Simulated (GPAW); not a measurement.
# Cost against accuracy in the optics of BaTiO3

How far do the settings move the optical read-outs of BaTiO3? The cell comes from an older database entry, whose edges can differ from later determinations, mostly by under a per cent.

Calculated with GPAW 26.7.0; DFT, PBE, plane-wave PAW (GPAW data sets), scalar-relativistic, RPA, optical limit.

The database entry behind the starting cell differs from later determinations by our own check (c/a about 0.6 % short), so it need not match the best structure at ambient conditions.

## Step 1: Set-up

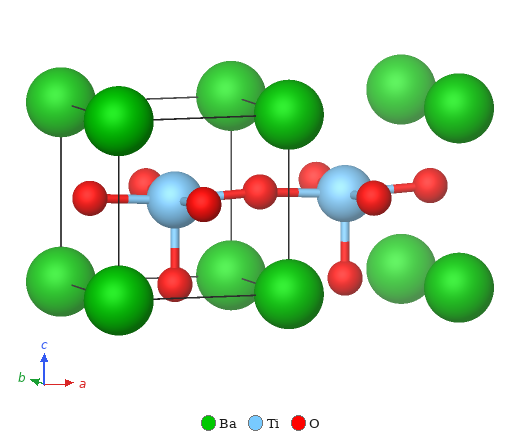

The cell as given, slightly off an axis (barium green, titanium blue, oxygen red). 2×1×1 cells are drawn. Some periodic images of atoms are drawn too.

Coordinates:

```cif
data_structure
_symmetry_space_group_name_H-M 'P 1'
_symmetry_Int_Tables_number 1
_cell_length_a 3.9998
_cell_length_b 3.9998
_cell_length_c 4.0180
_cell_angle_alpha 90.000
_cell_angle_beta 90.000
_cell_angle_gamma 90.000
_cell_volume 64.28
loop_
_atom_site_label
_atom_site_type_symbol
_atom_site_fract_x
_atom_site_fract_y
_atom_site_fract_z
_atom_site_occupancy
Ba1 Ba 0.00000 0.00000 0.00000 1
Ti2 Ti 0.50000 0.50000 0.49000 1
O3 O 0.00000 0.50000 0.51700 1
O4 O 0.50000 0.00000 0.51700 1
O5 O 0.50000 0.50000 0.01900 1
```

## Step 2: Bands for the response

At the fixed density, many empty bands are solved on the mesh of the response, since the spectrum sums over them.

This step: DFT, PBE, plane-wave PAW (GPAW data sets), scalar-relativistic, bands at fixed density (GPAW 26.7.0).

File nscf.py:

```python
from ase.dft.bandgap import bandgap
from gpaw import GPAW, FermiDirac

calc = GPAW('gs.gpw').fixed_density(kpts={'size': (8, 8, 8), 'gamma': True}, nbands=62, convergence={'bands': 56},
                                    occupations=FermiDirac(0.001), txt='nscf.txt')
print('gap (eV)', bandgap(calc, output=None)[0])
print('direct gap (eV)', bandgap(calc, direct=True, output=None)[0])
print('top band over the Fermi level (eV)', min(calc.get_eigenvalues(kpt=k)[55] for k in range(len(calc.get_ibz_k_points()))) - calc.get_fermi_level())
calc.write('full.gpw', mode='all')
```

Launch:

```sh
OMP_NUM_THREADS=1 python nscf.py
```

Numbers of over 12 decimals in the logs are rounded to 6 here.

The program printed:

```text
Diagonalizing LCAO Hamiltonian
Converting LCAO to pw mode
convergence criteria:
- Maximum integral of absolute [eigenst]ate change: 4e-08 eV^2 / valence electron
maximum number of iterations: 150

SCF iterations
|iter     |      energy | eigst |  dens |
|iter:   1||             | +3.39 |       |
|iter:   2||             | +2.21 |       |
|iter:   3||             | +0.97 |       |
[...]
|iter:  12||             | -6.89 |       |
|iter:  13||             | -7.30 |       |
|iter:  14||             | -7.62c|       |
SCF steps: 14
  __  _  _
 | _ |_)|_||  |
 |__||  | ||/\| - 26.7.0

Versions:
  Python: 3.12.14
  ASE:    3.29.0
  Numpy:  2.5.5
  Scipy:  1.18.1
  Libxc:  7.0.0

Input parameters:
  mode=PW(ecut=550.0),
  convergence={'bands': 56},
  gpts=array([24, 24, 24]),
  kpts=MonkhorstPack(size=(8, 8, 8), gamma=True),
  maxiter=150,
  nbands=62,
  occupations=Occupations(name='fermi-dirac', width=0.001, fixmagmom=False),
  parallel={},
  xc=XC(name='PBE')

--- standard output ---
gap (eV) 1.810415
direct gap (eV) 2.082815
top band over the Fermi level (eV) 29.400415
```

The job ended after 3 min (1 thread of Arm Neoverse V2, shared host; peak memory 0.35 GiB).

Numbers from this step:

```
gap on the k-mesh      : 1.810 eV
direct gap on the mesh : 2.083 eV
```

## Step 3: Dielectric function, RPA

Local fields let the induced charge screen the field inside the cell, which as a rule lowers ε, most along directions where the density is uneven.

This step: DFT, PBE, plane-wave PAW (GPAW data sets), scalar-relativistic, RPA, optical limit (GPAW 26.7.0).

File df.py:

```python
from gpaw.response.df import DielectricFunction

df = DielectricFunction('full.gpw', frequencies={'type': 'nonlinear', 'domega0': 0.03, 'omega2': 8},
                        ecut=70,
                        eta=0.12,
                        nbands=56,
                        txt='df.txt')
for direction in ['x', 'z']:
    df.get_dielectric_function(xc='RPA', direction=direction, filename=f'df_{direction}.csv')
```

Launch:

```sh
OMP_NUM_THREADS=1 python df.py
```

The program printed:

```text
Using integrator: PointIntegrator
NonLinearFrequencyDescriptor(from 0.000 to 90.926 eV, 532 points)
Nonperiodic BCs:  [False False False]
Using integrator: PointIntegrator
NonLinearFrequencyDescriptor(from 0.000 to 90.926 eV, 532 points)
Nonperiodic BCs:  [False False False]

Calculating chi0 body with:
    Ground state adapter containing:
    Number of spins: 1
    Number of kpoints: 512
    Number of irreducible kpoints: 75
    Number of completely occupied states: 20
    Number of partially occupied states: 20

    Linear response parametrization:
    q_c: [0.0, 0.0, 0.0]
[...]
Calculating chi0 optical extensions with:
    Ground state adapter containing:
    Number of spins: 1
    Number of kpoints: 512
    Number of irreducible kpoints: 75
    Number of completely occupied states: 20
    Number of partially occupied states: 20

    Linear response parametrization:
    Number of frequency points: 532
    Planewave cutoff: 70.0
    Number of bands: 56
    Number of planewaves: 81
    Broadening (eta): 0.12
Integrating chi0 head and wings.

Symmetries of q_c:
    Direct symmetries (Uq -> q): 8
    Indirect symmetries (TUq -> q): 8
In total 16 allowed symmetries.

75 groups of equivalent kpoints. 85.3515625% reduction.

Integral kind: spectral function wings
```

The job ended after 31 s (1 thread; peak memory 0.46 GiB).

Numbers from this step:

| Property | Result |
| --- | --- |
| electronic dielectric constant ε∞, mean over x, y and z (by symmetry where fewer were run) | 5.815 |
| main peak of Im epsilon, first axis | 4.087 eV |

The Im ε has structure finer than the step of the table below, so its rows give means over 1 eV, whole bins alone (the curve runs from 0 to 14.0 eV). Peaks (eV: height): E ∥ x 4.1: 7.53, 7.2: 4.81, 9.0: 4.58; E ∥ z 4.1: 6.46, 7.2: 5.29, 9.1: 5.17.

Values under the direct gap are tails of Lorentzian lines. Im ε against photon energy; means over each step:

```csv
photon energy (eV),E ∥ x,E ∥ z
1,0.0649,0.0447
2,0.522,0.215
3,3.23,1.88
4,6.25,5.45
5,3.81,4.21
6,2.93,3.25
7,4.11,4.38
8,3.82,4.24
9,4.26,4.54
10,3.71,3.72
11,2.82,2.76
12,1.82,1.82
13,0.924,0.925
```

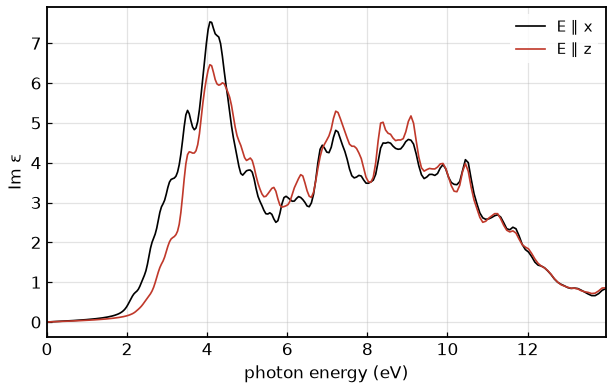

Im ε, plotted against photon energy.

## Step 4: Scissors of 0.25 eV

A scissors shift moves all empty bands up rigidly, as a cheap stand-in for the quasiparticle correction.

df.py, as its differences from that of step 3:

```diff
@@ -6,2 +6,3 @@
                         nbands=56,
+                        eshift=0.25,
                         txt='df.txt')
```

Launch:

```sh
OMP_NUM_THREADS=1 python df.py
```

The program printed:

```text
Using integrator: PointIntegrator
NonLinearFrequencyDescriptor(from 0.000 to 90.926 eV, 532 points)
Nonperiodic BCs:  [False False False]
Using integrator: PointIntegrator
NonLinearFrequencyDescriptor(from 0.000 to 90.926 eV, 532 points)
Nonperiodic BCs:  [False False False]

Calculating chi0 body with:
    Ground state adapter containing:
    Number of spins: 1
    Number of kpoints: 512
    Number of irreducible kpoints: 75
    Number of completely occupied states: 20
    Number of partially occupied states: 20

    Linear response parametrization:
    q_c: [0.0, 0.0, 0.0]
[...]
Calculating chi0 optical extensions with:
    Ground state adapter containing:
    Number of spins: 1
    Number of kpoints: 512
    Number of irreducible kpoints: 75
    Number of completely occupied states: 20
    Number of partially occupied states: 20

    Linear response parametrization:
    Number of frequency points: 532
    Planewave cutoff: 70.0
    Number of bands: 56
    Number of planewaves: 81
    Broadening (eta): 0.12
Integrating chi0 head and wings.

Symmetries of q_c:
    Direct symmetries (Uq -> q): 8
    Indirect symmetries (TUq -> q): 8
In total 16 allowed symmetries.

75 groups of equivalent kpoints. 85.3515625% reduction.

Integral kind: spectral function wings
```

It took 31 s on 1 thread; peak memory 0.47 GiB.

This step gave:

```
electronic dielectric constant ε∞, mean over x, y and z (by symmetry where fewer were run) : 5.617
main peak of Im epsilon, first axis                                                        : 4.340 eV
```

The Im ε, E ∥ x has structure finer than the step of the table below, so its rows give means over 1 eV, whole bins alone (the curve runs from 0 to 14.0 eV). Peaks (eV: height): base run 4.1: 7.53, 7.2: 4.81, 9.0: 4.58; scissors of 0.25 eV 4.3: 7.57, 7.5: 4.81, 9.3: 4.58.

The runs together, line E ∥ x. Table of Im ε, E ∥ x by photon energy; means over each step:

```csv
photon energy (eV),base run,scissors of 0.25 eV
1,0.0649,0.0507
2,0.522,0.289
3,3.23,2.37
4,6.25,5.73
5,3.81,4.74
6,2.93,2.89
7,4.11,3.77
8,3.82,3.85
9,4.26,4.41
10,3.71,3.70
11,2.82,3.14
12,1.82,2.11
13,0.924,1.07
```

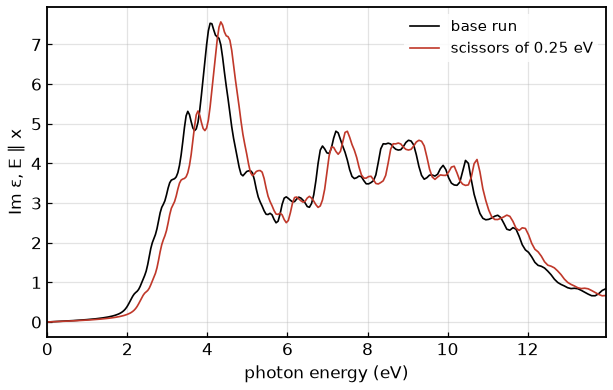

Im ε, E ∥ x, plotted against photon energy.

ε∞ goes from 5.81 to 5.62 and the main peak goes from 4.09 to 4.34 eV, at about the same cost with the bands' step included (this step alone took 31 s, against 31 s).

## Step 5: Scissors of 0.5 eV

The gap is opened by hand; the transitions move up and the static response falls.

df.py, as its differences from that of step 4:

```diff
@@ -6,3 +6,3 @@
                         nbands=56,
-                        eshift=0.25,
+                        eshift=0.5,
                         txt='df.txt')
```

Launch:

```sh
OMP_NUM_THREADS=1 python df.py
```

The program printed:

```text
Using integrator: PointIntegrator
NonLinearFrequencyDescriptor(from 0.000 to 90.926 eV, 532 points)
Nonperiodic BCs:  [False False False]
Using integrator: PointIntegrator
NonLinearFrequencyDescriptor(from 0.000 to 90.926 eV, 532 points)
Nonperiodic BCs:  [False False False]

Calculating chi0 body with:
    Ground state adapter containing:
    Number of spins: 1
    Number of kpoints: 512
    Number of irreducible kpoints: 75
    Number of completely occupied states: 20
    Number of partially occupied states: 20

    Linear response parametrization:
    q_c: [0.0, 0.0, 0.0]
[...]
Calculating chi0 optical extensions with:
    Ground state adapter containing:
    Number of spins: 1
    Number of kpoints: 512
    Number of irreducible kpoints: 75
    Number of completely occupied states: 20
    Number of partially occupied states: 20

    Linear response parametrization:
    Number of frequency points: 532
    Planewave cutoff: 70.0
    Number of bands: 56
    Number of planewaves: 81
    Broadening (eta): 0.12
Integrating chi0 head and wings.

Symmetries of q_c:
    Direct symmetries (Uq -> q): 8
    Indirect symmetries (TUq -> q): 8
In total 16 allowed symmetries.

75 groups of equivalent kpoints. 85.3515625% reduction.

Integral kind: spectral function wings
```

The job ended after 32 s (1 thread; peak memory 0.47 GiB).

Read-outs, printed or worked out from the files:

```
electronic dielectric constant ε∞, mean over x, y and z (by symmetry where fewer were run) : 5.439
main peak of Im epsilon, first axis                                                        : 4.589 eV
```

The Im ε, E ∥ x has structure finer than the step of the table below, so its rows give means over 1 eV, whole bins alone (the curve runs from 0 to 14.0 eV). Peaks (eV: height): base run 4.1: 7.53, 7.2: 4.81, 9.0: 4.58; scissors of 0.5 eV 4.6: 7.55, 7.7: 4.82, 9.5: 4.58.

The runs together, line E ∥ x. The Im ε, E ∥ x by photon energy; means over each step:

```csv
photon energy (eV),base run,scissors of 0.5 eV
1,0.0649,0.0410
2,0.522,0.157
3,3.23,1.63
4,6.25,4.78
5,3.81,5.67
6,2.93,3.04
7,4.11,3.41
8,3.82,4.08
9,4.26,4.21
10,3.71,3.93
11,2.82,3.36
12,1.82,2.37
13,0.924,1.26
```

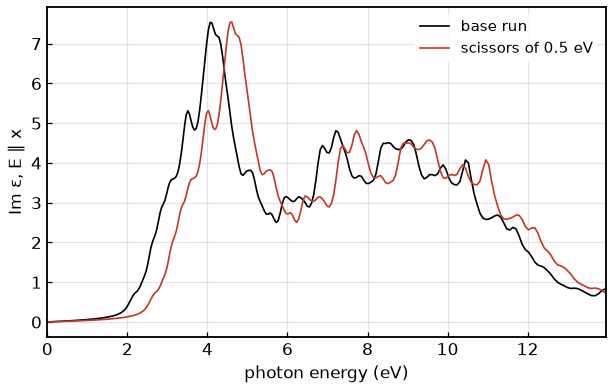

Im ε, E ∥ x, plotted against photon energy.

ε∞ goes from 5.81 to 5.44 and the main peak goes from 4.09 to 4.59 eV, at about the same cost with the bands' step included (this step alone took 32 s, against 31 s).

## Step 6: Scissors of 0.75 eV

df.py, as its differences from that of step 5:

```diff
@@ -6,3 +6,3 @@
                         nbands=56,
-                        eshift=0.5,
+                        eshift=0.75,
                         txt='df.txt')
```

Launch:

```sh
OMP_NUM_THREADS=1 python df.py
```

The program printed:

```text
Using integrator: PointIntegrator
NonLinearFrequencyDescriptor(from 0.000 to 90.926 eV, 532 points)
Nonperiodic BCs:  [False False False]
Using integrator: PointIntegrator
NonLinearFrequencyDescriptor(from 0.000 to 90.926 eV, 532 points)
Nonperiodic BCs:  [False False False]

Calculating chi0 body with:
    Ground state adapter containing:
    Number of spins: 1
    Number of kpoints: 512
    Number of irreducible kpoints: 75
    Number of completely occupied states: 20
    Number of partially occupied states: 20

    Linear response parametrization:
    q_c: [0.0, 0.0, 0.0]
[...]
Calculating chi0 optical extensions with:
    Ground state adapter containing:
    Number of spins: 1
    Number of kpoints: 512
    Number of irreducible kpoints: 75
    Number of completely occupied states: 20
    Number of partially occupied states: 20

    Linear response parametrization:
    Number of frequency points: 532
    Planewave cutoff: 70.0
    Number of bands: 56
    Number of planewaves: 81
    Broadening (eta): 0.12
Integrating chi0 head and wings.

Symmetries of q_c:
    Direct symmetries (Uq -> q): 8
    Indirect symmetries (TUq -> q): 8
In total 16 allowed symmetries.

75 groups of equivalent kpoints. 85.3515625% reduction.

Integral kind: spectral function wings
```

The job ended after 31 s (1 thread; peak memory 0.47 GiB).

Numbers from this step:

| Quantity | Value |
| --- | --- |
| electronic dielectric constant ε∞, mean over x, y and z (by symmetry where fewer were run) | 5.277 |
| main peak of Im epsilon, first axis | 4.841 eV |

The Im ε, E ∥ x has structure finer than the step of the table below, so its rows give means over 1 eV, whole bins alone (the curve runs from 0 to 14.0 eV). Peaks (eV: height): base run 4.1: 7.53, 7.2: 4.81, 9.0: 4.58; scissors of 0.75 eV 4.8: 7.58, 8.0: 4.81, 9.8: 4.58.

The runs together, line E ∥ x. Table of Im ε, E ∥ x by photon energy; means over each step:

```csv
photon energy (eV),base run,scissors of 0.75 eV
1,0.0649,0.0338
2,0.522,0.106
3,3.23,0.982
4,6.25,4.01
5,3.81,6.23
6,2.93,3.27
7,4.11,3.07
8,3.82,4.25
9,4.26,4.00
10,3.71,4.08
11,2.82,3.65
12,1.82,2.55
13,0.924,1.52
```

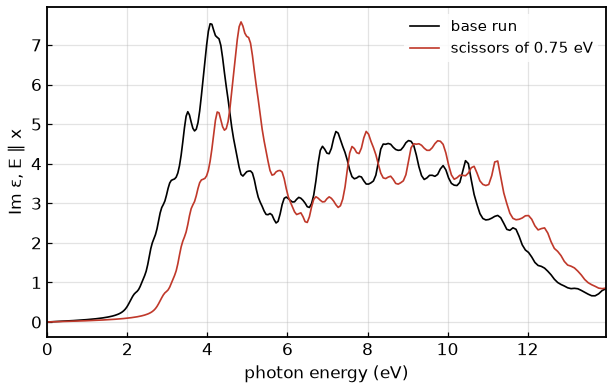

Im ε, E ∥ x against photon energy.

ε∞ goes from 5.81 to 5.28 and the main peak goes from 4.09 to 4.84 eV, at about the same cost with the bands' step included (this step alone took 31 s, against 31 s).

## Step 7: Scissors of 1 eV

df.py, as its differences from that of step 6:

```diff
@@ -6,3 +6,3 @@
                         nbands=56,
-                        eshift=0.75,
+                        eshift=1,
                         txt='df.txt')
```

Launch:

```sh
OMP_NUM_THREADS=1 python df.py
```

The program printed:

```text
Using integrator: PointIntegrator
NonLinearFrequencyDescriptor(from 0.000 to 90.926 eV, 532 points)
Nonperiodic BCs:  [False False False]
Using integrator: PointIntegrator
NonLinearFrequencyDescriptor(from 0.000 to 90.926 eV, 532 points)
Nonperiodic BCs:  [False False False]

Calculating chi0 body with:
    Ground state adapter containing:
    Number of spins: 1
    Number of kpoints: 512
    Number of irreducible kpoints: 75
    Number of completely occupied states: 20
    Number of partially occupied states: 20

    Linear response parametrization:
    q_c: [0.0, 0.0, 0.0]
[...]
Calculating chi0 optical extensions with:
    Ground state adapter containing:
    Number of spins: 1
    Number of kpoints: 512
    Number of irreducible kpoints: 75
    Number of completely occupied states: 20
    Number of partially occupied states: 20

    Linear response parametrization:
    Number of frequency points: 532
    Planewave cutoff: 70.0
    Number of bands: 56
    Number of planewaves: 81
    Broadening (eta): 0.12
Integrating chi0 head and wings.

Symmetries of q_c:
    Direct symmetries (Uq -> q): 8
    Indirect symmetries (TUq -> q): 8
In total 16 allowed symmetries.

75 groups of equivalent kpoints. 85.3515625% reduction.

Integral kind: spectral function wings
```

Wall time 31 s (1 thread); peak memory 0.47 GiB.

Numbers from this step:

| Property | Result |
| --- | --- |
| electronic dielectric constant ε∞, mean over x, y and z (by symmetry where fewer were run) | 5.129 |
| main peak of Im epsilon, first axis | 5.088 eV |

(Continued in part 2 of 2.)

[Machine, clock and banner lines and Python warnings are left out of the logs.]

[Logs are printed without paths, hosts, clocks, repeated set-up lines and the standing remarks that a program may print on its own settings, such as how far it seeks lower states.]

[Hosts, paths, dates, database ids (printed as entryN), source tags and the programs' standing remarks are cut or masked in the printed files.]
